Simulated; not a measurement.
**P_i (7-fold void) in AlPO4 (P3_121), charge +1**

How does the lattice of AlPO4 (P3_121) respond to P_i (7-fold void) at charge +1, and which states lie at the filling edge? The model is a cell of 72 host atoms with 1 P put in.

Method: plane-wave PAW DFT, PBEsol; relaxation and single points of a defect supercell at fixed charge in a uniform background.

### Step 1. The structure

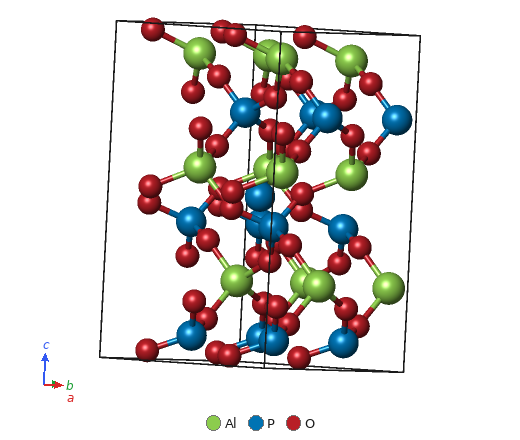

The cell as given, slightly off an axis (aluminium green, phosphorus blue, oxygen red).

The cell holds 73 atoms: 12 Al, 13 P and 48 O. Cell: a = 9.958 Å, b = 9.958 Å, c = 11.022 Å, α = 90.0°, β = 90.0°, γ = 120.0°. It derives from AlPO4 (space group P3_121). Nearest the centre at fractional (0.324, 0.334, 0.253): P73 at 0.00 Å, O29 at 2.28 Å, O52 at 2.28 Å, O13 at 2.28 Å, O7 at 2.28 Å, O8 at 2.41 Å, Al19 at 2.42 Å, O15 at 2.50 Å. The cell carries charge +1.

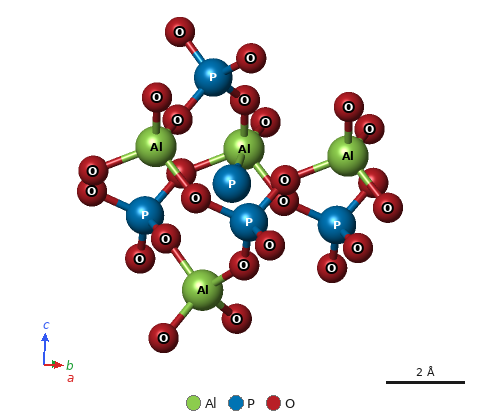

The atoms within 5 Å of the centre.

Known beforehand: the electronic dielectric constant, (2.41, 2.41, 2.45), and the static one, 4.71, from a response run on this crystal (DFPT, PBEsol) at that run's own cell.

The cell's shortest repeat is 10.0 Å.

### Step 2. Relaxing the atoms, PBEsol

Each atom starts 0.05 Å or so off its site in a random direction. Forces are taken at one point at (¼, ¼, ¼). The cell holds 1 electron fewer than the neutral one, with a uniform background that keeps it neutral on the whole.

qp1.relax/input.yaml reads:

```yaml
crystal:
  lattice:
    - [9.957685, 6.0e-08, 0.0]
    - [-4.97884255, 8.62360814, 0.0]
    - [0.0, 0.0, 11.02217119]
  atoms:
    - { symbol: Al, position: [0.23358586, 0.0, 0.33333333] }
    - { symbol: Al, position: [0.0, 0.23358586, 0.66666667] }
    - { symbol: Al, position: [0.26641414, 0.26641414, 0.0] }
    - { symbol: P, position: [0.23366027, 0.0, 0.83333333] }
    - { symbol: P, position: [0.0, 0.23366027, 0.16666667] }
    - { symbol: P, position: [0.26633973, 0.26633973, 0.5] }
    - { symbol: O, position: [0.12864731, 0.20722959, 0.11620082] }
    - { symbol: O, position: [0.29277041, 0.42141772, 0.44953416] }
    - { symbol: O, position: [0.07858228, 0.37135269, 0.78286749] }
    - { symbol: O, position: [0.42141772, 0.29277041, 0.55046584] }
    - { symbol: O, position: [0.37135269, 0.07858228, 0.21713251] }
    - { symbol: O, position: [0.20722959, 0.12864731, 0.88379918] }
    - { symbol: O, position: [0.20768201, 0.14553231, 0.3975139] }
    - { symbol: O, position: [0.35446769, 0.0621497, 0.73084723] }
    - { symbol: O, position: [0.4378503, 0.29231799, 0.06418056] }
    - { symbol: O, position: [0.0621497, 0.35446769, 0.26915277] }
    - { symbol: O, position: [0.29231799, 0.4378503, 0.93581944] }
    - { symbol: O, position: [0.14553231, 0.20768201, 0.6024861] }
    - { symbol: Al, position: [0.23358586, 0.5, 0.33333333] }
    - { symbol: Al, position: [0.0, 0.73358586, 0.66666667] }
    - { symbol: Al, position: [0.26641414, 0.76641414, 0.0] }
    - { symbol: P, position: [0.23366027, 0.5, 0.83333333] }
    - { symbol: P, position: [0.0, 0.73366027, 0.16666667] }
    - { symbol: P, position: [0.26633973, 0.76633973, 0.5] }
    - { symbol: O, position: [0.12864731, 0.70722959, 0.11620082] }
    - { symbol: O, position: [0.29277041, 0.92141772, 0.44953416] }
    - { symbol: O, position: [0.07858228, 0.87135269, 0.78286749] }
    - { symbol: O, position: [0.42141772, 0.79277041, 0.55046584] }
    - { symbol: O, position: [0.37135269, 0.57858228, 0.21713251] }
    - { symbol: O, position: [0.20722959, 0.62864731, 0.88379918] }
    - { symbol: O, position: [0.20768201, 0.64553231, 0.3975139] }
    - { symbol: O, position: [0.35446769, 0.5621497, 0.73084723] }
    - { symbol: O, position: [0.4378503, 0.79231799, 0.06418056] }
    - { symbol: O, position: [0.0621497, 0.85446769, 0.26915277] }
    - { symbol: O, position: [0.29231799, 0.9378503, 0.93581944] }
    - { symbol: O, position: [0.14553231, 0.70768201, 0.6024861] }
    - { symbol: Al, position: [0.73358586, 0.0, 0.33333333] }
    - { symbol: Al, position: [0.5, 0.23358586, 0.66666667] }
    - { symbol: Al, position: [0.76641414, 0.26641414, 0.0] }
    - { symbol: P, position: [0.73366027, 0.0, 0.83333333] }
    - { symbol: P, position: [0.5, 0.23366027, 0.16666667] }
    - { symbol: P, position: [0.76633973, 0.26633973, 0.5] }
    - { symbol: O, position: [0.62864731, 0.20722959, 0.11620082] }
    - { symbol: O, position: [0.79277041, 0.42141772, 0.44953416] }
    - { symbol: O, position: [0.57858228, 0.37135269, 0.78286749] }
    - { symbol: O, position: [0.92141772, 0.29277041, 0.55046584] }
    - { symbol: O, position: [0.87135269, 0.07858228, 0.21713251] }
    - { symbol: O, position: [0.70722959, 0.12864731, 0.88379918] }
    - { symbol: O, position: [0.70768201, 0.14553231, 0.3975139] }
    - { symbol: O, position: [0.85446769, 0.0621497, 0.73084723] }
    - { symbol: O, position: [0.9378503, 0.29231799, 0.06418056] }
    - { symbol: O, position: [0.5621497, 0.35446769, 0.26915277] }
    - { symbol: O, position: [0.79231799, 0.4378503, 0.93581944] }
    - { symbol: O, position: [0.64553231, 0.20768201, 0.6024861] }
    - { symbol: Al, position: [0.73358586, 0.5, 0.33333333] }
    - { symbol: Al, position: [0.5, 0.73358586, 0.66666667] }
    - { symbol: Al, position: [0.76641414, 0.76641414, 0.0] }
    - { symbol: P, position: [0.73366027, 0.5, 0.83333333] }
    - { symbol: P, position: [0.5, 0.73366027, 0.16666667] }
    - { symbol: P, position: [0.76633973, 0.76633973, 0.5] }
    - { symbol: O, position: [0.62864731, 0.70722959, 0.11620082] }
    - { symbol: O, position: [0.79277041, 0.92141772, 0.44953416] }
    - { symbol: O, position: [0.57858228, 0.87135269, 0.78286749] }
    - { symbol: O, position: [0.92141772, 0.79277041, 0.55046584] }
    - { symbol: O, position: [0.87135269, 0.57858228, 0.21713251] }
    - { symbol: O, position: [0.70722959, 0.62864731, 0.88379918] }
    - { symbol: O, position: [0.70768201, 0.64553231, 0.3975139] }
    - { symbol: O, position: [0.85446769, 0.5621497, 0.73084723] }
    - { symbol: O, position: [0.9378503, 0.79231799, 0.06418056] }
    - { symbol: O, position: [0.5621497, 0.85446769, 0.26915277] }
    - { symbol: O, position: [0.79231799, 0.9378503, 0.93581944] }
    - { symbol: O, position: [0.64553231, 0.70768201, 0.6024861] }
    - { symbol: P, position: [0.324458, 0.33374, 0.253283] }
  host:
    repeats: [2, 2, 1]
    atoms:
      - { symbol: Al, position: [0.46717172, 0.0, 0.33333333] }
      - { symbol: Al, position: [0.0, 0.46717172, 0.66666667] }
      # ... 16 more atoms of the perfect host
total_charge: 1
basis:
  ecutwfc: 420
  xc_grid: 2
hamiltonian:
  xc: pbesol
kpoints:
  mp_grid: { grid: [1, 1, 1], shift: [0.25, 0.25, 0.25] }
scf:
  occupations: { method: fixed }
  max_iter: 100
output:
  forces: true
  charged_corrections:
    epsilon: [2.41, 2.41, 2.45]
    static_epsilon: 4.71
    defect_position: [0.324458, 0.33374, 0.253283]
relax:
  f_tol: 0.02
  max_steps: 80
  random_displacement: { amplitude: 0.05, seed: 1589 }
checkpoint:
  write: "../qp1.relax.run"
  compress: false
  write_wavefunctions: true
  write_every: 100000
```

On the command line:

```
$ dft run input.yaml --threads 4 --pin off --max-ram 7536MiB --backend cpu --events-out ev --progress --plain --runs-dir out
```

Numbers of over 12 decimals in the logs are rounded to 6 here.

The log of the run:

```text
[... repeated set-up lines and file paths are left out, and long positions are rounded to six places ...]
Engine: dft, aarch64-unknown-linux-gnu
Pseudopotentials: kind: paw
Pseudopotential: Al, paw, valence charge 3, recommended cutoff 420 eV (normal), Al.paw
Pseudopotential: P, paw, valence charge 5, recommended cutoff 420 eV (normal), P.paw
Pseudopotential: O, paw, valence charge 6, recommended cutoff 420 eV (normal), O.paw
Functional definition: PBEsol
  exchange = pbesol_x
  correlation = pbesol_c
Crystal: 73 atoms, lattice volume = 946.487 Å³
Basis set: ecut = 420 eV, 18493 PW (Γ), exchange–correlation on 144×144×150 points (8 copies of the dense FFT grid, shifted against one another)
Bands: 267, of which v1, the nominal top of the filled ones, is band 194 counted from 1 (193 counted from 0)
Symmetry: 1 space group operations
k-points: 1
Non-local potential: Al, projectors of the file, l = 0: 2, l = 1: 2, l = 2: 1
Non-local potential: P, projectors of the file, l = 0: 2, l = 1: 2, l = 2: 2
Non-local potential: O, projectors of the file, l = 0: 2, l = 1: 2, l = 2: 1
PAW form: soft (Blöchl's): semilocal exchange-correlation on the pseudo side does not see the compensation charge
PAW frozen core: Al, regenerated for the run's functional, and the local potential with it (the file was generated under x = pbe(κ = 0.804, μ = 0.219515), c = pbe(β = 0.066725))
PAW frozen core: P, regenerated for the run's functional, and the local potential with it (the file was generated under x = pbe(κ = 0.804, μ = 0.219515), c = pbe(β = 0.066725))
PAW frozen core: O, regenerated for the run's functional, and the local potential with it (the file was generated under x = pbe(κ = 0.804, μ = 0.219515), c = pbe(β = 0.066725))
PAW one-centre angular grid: Al, 110 points (default); XC on 64 Gauss nodes
PAW one-centre angular grid: P, 110 points (default); XC on 64 Gauss nodes
PAW one-centre angular grid: O, 110 points (default); XC on 64 Gauss nodes
Initial density: superposition of atomic densities (neutral atoms scaled as one to the charged cell's electrons: chi_scale 0, normalization atom), corrected by the library's trained network
Initial wavefunctions: pseudopotential atomic-orbital guess
Functional: x = pbesol(κ = 0.804, μ = 0.123457), c = pbesol(β = 0.046)
SCF iter   1: F=—  HF=-42900.644414 eV  |F-HF|=—  |Δ(HF+E_count)|=         —  Δρ=9.41e-3  dr2=1.11e0  ethr=1.77e-3  ⟨swp⟩=5.0  Hψ=973  notcnv=0  defer=71
preconditioner: auto → Resta (q_TF=auto, 2.351 Å⁻¹)  ε∞=3.1  [insulator: Δε(μ)=0.575 eV  Ē_g=16.533 eV  n_scr=212 (ndim 8)  ℏωp=23.8 eV  f_vac=0.124  ε∞_Penn≈3.1]
SCF iter   2: F=—  HF=-42900.355786 eV  |F-HF|=—  |Δ(HF+E_count)|=   2.89e-1  Δρ=3.92e-3  dr2=1.81e-1  ethr=2.87e-4  ⟨swp⟩=4.0  Hψ=427  notcnv=0  defer=71
SCF iter   3: F=—  HF=-42900.311102 eV  |F-HF|=—  |Δ(HF+E_count)|=   4.47e-2  Δρ=2.08e-3  dr2=3.93e-2  ethr=4.68e-5  ⟨swp⟩=4.0  Hψ=353  notcnv=0  defer=71
SCF iter   4: F=—  HF=-42900.307533 eV  |F-HF|=—  |Δ(HF+E_count)|=   3.57e-3  Δρ=2.30e-3  dr2=4.67e-2  ethr=1.01e-5  ⟨swp⟩=3.0  Hψ=426  notcnv=0  defer=71
SCF iter   5: F=—  HF=-42900.304634 eV  |F-HF|=—  |Δ(HF+E_count)|=   2.90e-3  Δρ=9.47e-4  dr2=7.91e-3  ethr=1.01e-5  ⟨swp⟩=2.0  Hψ=203  notcnv=0  defer=71
SCF iter   6: F=—  HF=-42900.302921 eV  |F-HF|=—  |Δ(HF+E_count)|=   1.71e-3  Δρ=3.69e-4  dr2=1.36e-3  ethr=2.04e-6  ⟨swp⟩=2.0  Hψ=280  notcnv=0  defer=71
SCF iter   7: F=—  HF=-42900.302896 eV  |F-HF|=—  |Δ(HF+E_count)|=   2.51e-5  Δρ=1.35e-4  dr2=2.04e-4  ethr=3.50e-7  ⟨swp⟩=3.0  Hψ=347  notcnv=0  defer=71
SCF iter   8: F=—  HF=-42900.302963 eV  |F-HF|=—  |Δ(HF+E_count)|=   6.69e-5  Δρ=6.24e-5  dr2=3.54e-5  ethr=5.25e-8  ⟨swp⟩=2.0  Hψ=393  notcnv=0  defer=71
SCF iter   9: F=-42900.302974 eV  HF=-42900.302975 eV  |F-HF|=4.90e-7  |Δ(HF+E_count)|=   1.14e-5  Δρ=2.35e-5  dr2=4.96e-6  ethr=2.58e-9  ⟨swp⟩=5.0  Hψ=803  notcnv=0
SCF 1 converged in 9 iterations: F = -42900.302974 eV  dr2 = 4.96e-6
  greatest PAW one-centre occupation: 0.882 electrons in one spin orbital (limit 2), on the P atom at site 72 (counted from 0), in its partial waves of l = 0
relax step   1: F+E_penalty+E_count = -42900.30297418 eV  Δ(F+E_penalty+E_count) = +0.000e0 eV  max|allowed force component| = 6.227e0 eV/Å  Δτ_max = 0.0000 Å  (9 SCF iters, dr2 threshold 1.00e-5 eV, accepted)
[... the SCF cycles and remarks between the steps are left out from here to the last step ...]
relax step   2: F+E_penalty+E_count = -42903.08809715 eV  Δ(F+E_penalty+E_count) = -2.785e0 eV  max|allowed force component| = 3.940e0 eV/Å  Δτ_max = 0.1290 Å  (7 SCF iters, dr2 threshold 1.00e-4 eV, accepted)
relax step   3: F+E_penalty+E_count = -42905.03236381 eV  Δ(F+E_penalty+E_count) = -1.944e0 eV  max|allowed force component| = 2.088e0 eV/Å  Δτ_max = 0.2000 Å  (6 SCF iters, dr2 threshold 1.00e-4 eV, accepted)
relax step   4: F+E_penalty+E_count = -42905.54987508 eV  Δ(F+E_penalty+E_count) = -5.175e-1 eV  max|allowed force component| = 1.364e0 eV/Å  Δτ_max = 0.2000 Å  (6 SCF iters, dr2 threshold 1.00e-4 eV, accepted)
relax step   5: F+E_penalty+E_count = -42905.89443580 eV  Δ(F+E_penalty+E_count) = -3.446e-1 eV  max|allowed force component| = 5.289e-1 eV/Å  Δτ_max = 0.0953 Å  (6 SCF iters, dr2 threshold 1.00e-4 eV, accepted)
relax step   6: F+E_penalty+E_count = -42905.93949444 eV  Δ(F+E_penalty+E_count) = -4.506e-2 eV  max|allowed force component| = 1.016e0 eV/Å  Δτ_max = 0.2000 Å  (7 SCF iters, dr2 threshold 4.21e-5 eV, accepted)
relax step   7: F+E_penalty+E_count = -42905.98250900 eV  Δ(F+E_penalty+E_count) = -4.301e-2 eV  max|allowed force component| = 6.548e-1 eV/Å  Δτ_max = 0.2000 Å  (7 SCF iters, dr2 threshold 1.00e-4 eV, accepted)
relax step   8: F+E_penalty+E_count = -42906.05385427 eV  Δ(F+E_penalty+E_count) = -7.135e-2 eV  max|allowed force component| = 4.116e-1 eV/Å  Δτ_max = 0.2000 Å  (6 SCF iters, dr2 threshold 1.00e-4 eV, accepted)
relax step   9: F+E_penalty+E_count = -42906.01330641 eV  Δ(F+E_penalty+E_count) = +4.055e-2 eV  max|allowed force component| = 6.998e-1 eV/Å  Δτ_max = 0.1207 Å  (6 SCF iters, dr2 threshold 6.69e-5 eV, rejected (line search))
relax step  10: F+E_penalty+E_count = -42906.11717077 eV  Δ(F+E_penalty+E_count) = -6.332e-2 eV  max|allowed force component| = 7.026e-2 eV/Å  Δτ_max = 0.0604 Å  (9 SCF iters, accepted)
relax step  11: F+E_penalty+E_count = -42906.11697440 eV  Δ(F+E_penalty+E_count) = +1.964e-4 eV  max|allowed force component| = 1.775e-1 eV/Å  Δτ_max = 0.0538 Å  (8 SCF iters, rejected (line search))
relax step  12: F+E_penalty+E_count = -42906.12160045 eV  Δ(F+E_penalty+E_count) = -4.430e-3 eV  max|allowed force component| = 5.017e-2 eV/Å  Δτ_max = 0.0258 Å  (8 SCF iters, accepted)
relax step  13: F+E_penalty+E_count = -42906.12193858 eV  Δ(F+E_penalty+E_count) = -3.381e-4 eV  max|allowed force component| = 6.581e-2 eV/Å  Δτ_max = 0.0114 Å  (7 SCF iters, accepted)
relax step  14: F+E_penalty+E_count = -42906.12264875 eV  Δ(F+E_penalty+E_count) = -7.102e-4 eV  max|allowed force component| = 1.163e-2 eV/Å  Δτ_max = 0.0096 Å  (5 SCF iters, dr2 threshold 2.21e-6 eV, accepted)
iter 1 solved again at ethr=1.47e-10 eV; its pass at ethr=3.10e-3 eV (dr2=5.70e-7 eV) is discarded
SCF iter   1: F=—  HF=-42906.122649 eV  |F-HF|=—  |Δ(HF+E_count)|=         —  Δρ=7.72e-6  dr2=5.72e-7  ethr=1.47e-10  ⟨swp⟩=1.0  Hψ=608  notcnv=0  defer=71
SCF iter   2: F=—  HF=-42906.122649 eV  |F-HF|=—  |Δ(HF+E_count)|=   1.61e-7  Δρ=3.45e-6  dr2=1.56e-7  ethr=1.47e-10  ⟨swp⟩=2.0  Hψ=395  notcnv=0  defer=71
SCF iter   3: F=-42906.122649 eV  HF=-42906.122649 eV  |F-HF|=4.99e-8  |Δ(HF+E_count)|=   9.14e-8  Δρ=1.98e-6  dr2=5.51e-8  ethr=2.58e-11  ⟨swp⟩=5.0  Hψ=758  notcnv=0
SCF 15 converged in 3 iterations: F = -42906.122649 eV  dr2 = 5.51e-8
relax step  15: F+E_penalty+E_count = -42906.12264894 eV  Δ(F+E_penalty+E_count) = -1.910e-7 eV  max|allowed force component| = 1.163e-2 eV/Å  Δτ_max = 0.0000 Å  (3 SCF iters, accepted)
NSCF: frozen V_eff on 1 k-points
the band table was solved once a step of the walk had ended and its energy, with any forces and stress, was formed, with the checks that follow a solve (1455 applications of the Hamiltonian). They found nothing against the state; [...]
SCF converged after 3 iterations
Free energy (F): -42906.122649 eV
Harris-Foulkes:  -42906.122649 eV  (|F-HF|=4.99e-8)
Internal energy: -42906.122649 eV  (E = F + TS)
E sigma→0 (E₀):  -42906.122649 eV
Fermi energy:    4.349295 eV
--- Per-component energies (eV) ---
  E_band       = -1808.199340
  E_kinetic    = 9831.557139
  E_local      = -24790.441128  (includes V_loc(G=0)·N_el)
  E_nonlocal   = 2843.291585
  E_hartree    = 8933.542791
  E_xc         = -4786.407249
  E_vxc        = -5655.306361  (∫ρ·V_xc dr)
  E_paw        = -20013.222688  (= ΣΔE_a)
  E_vpaw       = -1904.506787  (= ΣTr[D̂ρ^β])
  E_aug_tail   = 0.121183  (compensation charges beyond the density's cutoff)
  E_ewald      = -14927.087019
  E_core_change = 2.522737  (= ΣΔE_core)
  E_smearing   = -0.000000  (= −TS)
  E_closure    = 0.000000  (closes the sum)
  E_deformation_potential = 11.528295  (in the stress; not in F)
  Σ components = -42906.122649   (vs F -42906.122649, Δ=0.00e0)
--- Forces (eV/Å), atoms counted from 1 ---
  atom   1  Al     0.00000089    -0.00031828    -0.00995805
  atom   2  Al    -0.00029409     0.00275839     0.00006102
  [... 4 atoms left out ...]
  atom   7  O     -0.00511758    -0.00171843    -0.00452841
  atom   8  O     -0.00200355     0.00255435    -0.00506165
  [... 4 atoms left out ...]
  atom  13  O     -0.00166830     0.00503163     0.00385855
  [... 1 atom left out ...]
  atom  15  O      0.00469925    -0.00149674    -0.00060238
  atom  16  O      0.00547886     0.00018886     0.00294451
  [... 2 atoms left out ...]
  atom  19  Al    -0.00036812    -0.00597530    -0.00143438
  [... 9 atoms left out ...]
  atom  29  O     -0.01162953     0.00049127     0.00004675
  [... 11 atoms left out ...]
  atom  41  P      0.00179499     0.00365558     0.00234499
  [... 10 atoms left out ...]
  atom  52  O      0.00341210     0.00228346    -0.00106984
  [... 20 atoms left out ...]
  atom  73  P      0.00824902     0.00245736     0.00031951
  max |Σ_I F_I| component: 1.12e-4 eV/Å
--- Charged-cell corrections in eV (Makov–Payne, q = +1.000 e, ε = 4.710) ---
  F (periodic)     = -42906.122649  (uncorrected; the corrections below are reported, never added to it)
  E_corr1          = +0.440740  (monopole, q²α_M/2εL)
  F Makov-Payne    = -42905.681909  (F + E_corr1; no measured alignment; for a localised charge, not one spread in a band: unchecked)
  no potential alignment in this run, which stands beside a crystal: run the host's input off dft write-host-input, and read the two finished runs by dft place-levels (neither reads a slab, a wire or a sheet, whose cell leaves a vacuum)
--- Band table (eV) ---
  k-point 0: bands = ["-18.6405", "-18.4421", "-17.7921", "-17.6846", [... 259 left out ...] "13.6026", "13.6547", "13.7249", "13.7425"]
--- Relaxed structure (15 steps of the walk, 13 accepted, 0 SCFs on fresh bases) ---
  F+E_penalty+E_count = -42906.12264894 eV   max|allowed force component| = 1.163e-2 eV/Å
  atoms:
    - { symbol: Al, position: [0.258434, 0.011441, 0.334343] }
    - { symbol: Al, position: [-0.009927, 0.216041, 0.668209] }
    [... 4 atoms left out ...]
    - { symbol: O, position: [0.151431, 0.234785, 0.143742] }
    - { symbol: O, position: [0.266485, 0.433087, 0.476152] }
    [... 4 atoms left out ...]
    - { symbol: O, position: [0.241379, 0.186721, 0.378248] }
    [... 1 atom left out ...]
    - { symbol: O, position: [0.452859, 0.254763, 0.047398] }
    - { symbol: O, position: [0.042342, 0.378536, 0.264154] }
    [... 2 atoms left out ...]
    - { symbol: Al, position: [0.231003, 0.505987, 0.332206] }
    [... 9 atoms left out ...]
    - { symbol: O, position: [0.357812, 0.607102, 0.208102] }
    [... 11 atoms left out ...]
    - { symbol: P, position: [0.529430, 0.227069, 0.159879] }
    [... 10 atoms left out ...]
    - { symbol: O, position: [0.605647, 0.368911, 0.243493] }
    [... 20 atoms left out ...]
    - { symbol: P, position: [0.303813, 0.324738, 0.250525] }
```

It took 2.1 min on 4 threads of Arm Neoverse V2, shared host; peak memory 1.6 GiB; 7.8 min of CPU time.

(Continued in part 2 of 2.)

[Logs are printed without paths, hosts, clocks, repeated set-up lines and the standing remarks that a program may print on its own settings, such as how far it seeks lower states.]

[Hosts, paths, dates, database ids (printed as entryN), source tags and the programs' standing remarks are cut or masked in the printed files.]

[A defect's name tells the site on which it was built; relaxed atoms can leave that site.]

[For some hosts the program warned that the k-mesh of the response run may be too coarse for force constants and the static dielectric constant; such warnings are not shown here.]
